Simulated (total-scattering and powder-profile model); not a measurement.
# Reading crystallite size from peak widths: TiCrCuS₄

TiCrCuS₄ in the orthorhombic space group Imma, with a = 6.968 Å, b = 7.119 Å and c = 9.934 Å (computed by DFT). The lines were simulated for Cu Kα₁ and Kα₂ radiation with everything equal but the crystallites: large ones, ones of 30 nm and 12 nm, and ones with a microstrain of 0.4 %. The left panel shows the shape that the simulation gives one line, without its neighbours; the right one shows the widths of all lines. All widths are those of the Kα₁ line alone; the Kα₂ line beside it widens the peak that is measured.

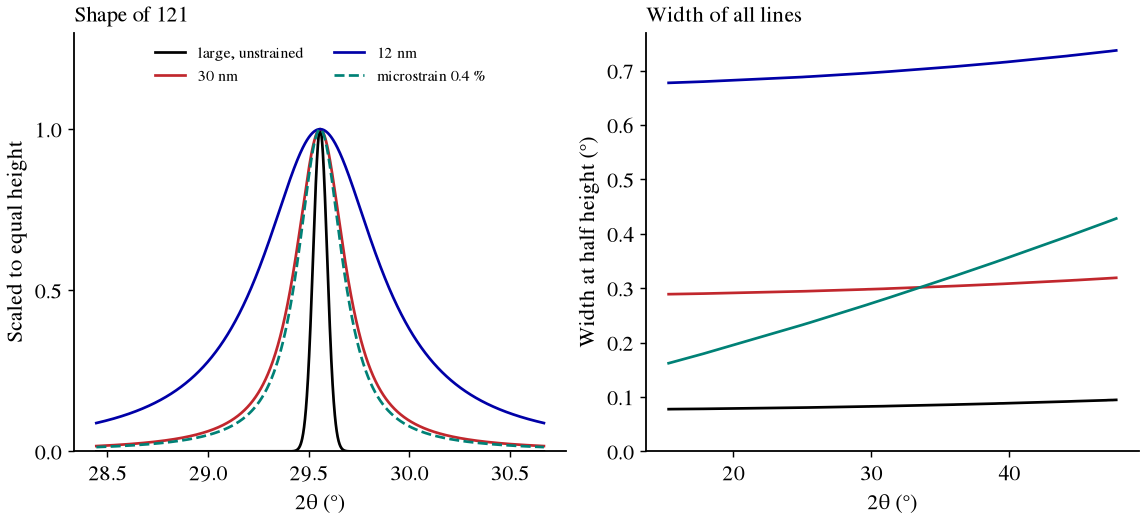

(121) at 29.6° is 0.083° wide for large, unstrained crystallites, which is the instrument's share, and 0.695° for crystallites of 12 nm. Scherrer's formula D = 0.9λ/(β cos θ), with the difference of 0.613° as β, gives 13.4 nm against the 12 nm put in; the two widths don't simply add, since the instrument's part is Gaussian and that of the size Lorentzian. Microstrain, a spread of the lattice constants, broadens lines by 4ε tan θ and so acts most at high angles (0.162° to 0.428° wide over this range at 0.4 %), while the size broadens them by 1/cos θ, nearly evenly at low angles. That difference tells the two apart. The run says nothing on whether this crystal structure is the stable one.
